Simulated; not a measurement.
The absorbance of the free sheet against photon energy computed for InBiTe3 (model structure).

Computed with an electronic-structure code: DFT, LDA, plane-wave PAW, default files, scalar-relativistic, independent-particle optical response without local fields. Settings: response mesh 12×12×1, line width 0.1 eV, cutoff 420 eV, fixed occupations, geometry relaxed. Values taken over the cell's volume include its vacuum. Excitons and phonon-assisted transitions are missing, and so are local fields; LDA gaps are as a rule too small, which pulls the onset down and the polarisability up, while the missing spin-orbit coupling works the other way with such heavy atoms.

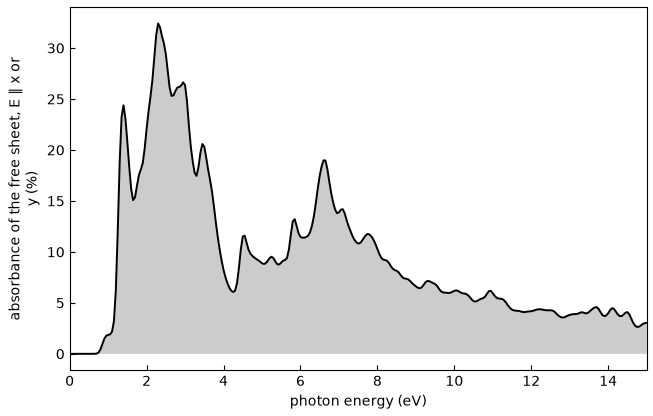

Absorbance of the free sheet, E ∥ x or y, plotted against photon energy.

**Question.** What does this show?

Distinct peaks of the absorbance of the free sheet, E ∥ x or y stand at 1.40, 2.30 and 6.60 eV; the one at 2.3 eV is strongest. It passes 3 % of its top at 0.9 eV. Light drives vertical transitions, so the absorption sets in only above the least direct gap, 0.86 eV, apart from the broadening.

The absorbance of the free sheet, E ∥ x or y has structure finer than the step of the table below, so its rows give means over 1 eV, whole bins alone (the curve runs from 0 to 15 eV). Peaks (eV: height): 1.4: 24.4, 2.3: 32.4, 6.6: 19.0.

The absorbance of the free sheet, E ∥ x or y by photon energy; means over each step:

```
photon energy (eV)  absorbance of the free sheet, E ∥ x or y (%)
                 1                                          6.60
                 2                                          23.3
                 3                                          23.4
                 4                                          10.9
                 5                                          9.50
                 6                                          12.0
                 7                                          14.6
                 8                                          10.1
                 9                                          7.09
                10                                          6.02
                11                                          5.39
                12                                          4.24
                13                                          3.90
                14                                          4.11
```

Measured cost: 3.3 min on 4 threads of AMD EPYC 7R43 (Zen 3), shared host (SCF and optical response, LDA, InBiTe3, 5 atoms, k-mesh 7×7×1, cutoff 420 eV, dense mesh 12×12×1).

[Logs are printed without paths, hosts, clocks, repeated set-up lines and the standing remarks that a program may print on its own settings, such as how far it seeks lower states.]

[Hosts, paths, dates, database ids (printed as entryN), source tags and the programs' standing remarks are cut or masked in the printed files.]
